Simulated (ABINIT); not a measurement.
**FeAu: density, localisation and related maps**

Input

```
# Pseudopotentials
pp_dirpath "./"
pseudos "Au.GGA_PBE-JTH.xml, Fe.GGA_PBE-JTH.xml"

# Structure
acell 3*1.0 Angstrom
rprim
     1.4117478522     0.8150730025     4.4694532999
    -1.4117478522     0.8150730025     4.4694532999
     0.0000000000    -1.6301460050     4.4694532999
ntypat 2
znucl 79 26
natom 2
typat 1 2
xred
     0.0000000000     0.0000000000     0.0000000000
     0.5000000000     0.5000000000     0.5000000000

# Plane-wave basis
ecut 707.496042 eV
pawecutdg 48.0
pawxcdev 0

# k points
kptopt 1
ngkpt 11 11 11
nshiftk 1
shiftk 0.0 0.0 0.0

# Exchange and correlation
ixc 11

# Bands and occupations
nband 19
occopt 3
tsmear 0.00183747

# Spin
nsppol 2
spinat
     0.0000000000     0.0000000000     0.0000000000
     0.0000000000     0.0000000000     5.0000000000

# SCF cycle
nstep 100
tolvrs 1.0e-9

# Output
iomode 3
prtwf 0
prteig 0
prtebands 0
enunit 1
prtden 1
prtvha 1
prtvclmb 1
prtpot 1
```

Launched as:

```sh
abinit run.abi > log 2>&1
```

Below, planes, directions and counts refer to the conventional cell (a = 2.82 Å, b = 2.82 Å, c = 13.41 Å, α = 90.00°, β = 90.00°, γ = 120.00°).

Space group R-3m; a structure from a database of computed crystals, not necessarily the ambient phase; spin-polarised.

Method: Kohn-Sham DFT of a periodic cell, PBE, JTH PAW PBE v2.0 in ABINIT.

The density is the valence pseudo-density of a PAW calculation; it isn't the true density close to the nuclei.

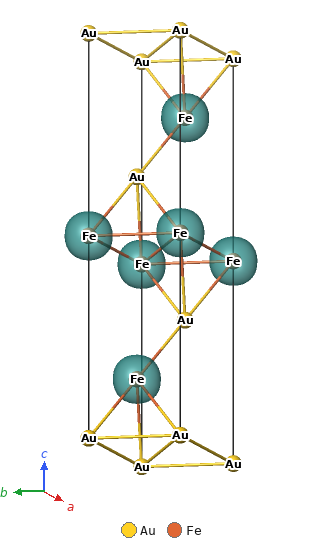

Figure 1. Isosurface of the spin density at +0.5 e/Å³ (teal), seen at an oblique angle. Sticks mark near contacts.

**Where is the spin, and how is it ordered?**

The spin density sits on Fe: +2.9 μB (×3) in one cell of 6 atoms, with smaller moments on other sites: Au (up to +0.05 μB): parallel moments, as they must be, since the calculation's own cell holds one magnetic site. The cell of the calculation (2 atoms) carries 2.9 μB of net spin moment.

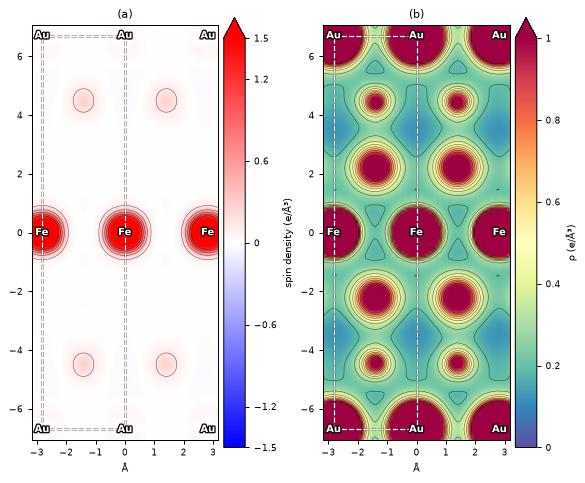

Figure 2. (a) spin density; (b) valence pseudo-density on the (010) plane of the conventional cell.

**Describe what can be read from this map.**

- The plane passes through Au and Fe nuclei.
- Atoms just off the plane (Au, 0.8 Å away and Fe, 0.8 Å away) can leave unmarked features too.
- Au–Au (2.82 Å): the density is about 0.32 e/Å³ at the midpoint.
- Fe–Fe (2.82 Å): ρ at the midpoint is about 0.2 e/Å³.
- Between the atoms the lowest density in this plane is 0.12 e/Å³.

The PBE single point behind this (2 atoms in its input) took 19 min of wall time on one thread of Arm Neoverse V1. The host was shared with other jobs.
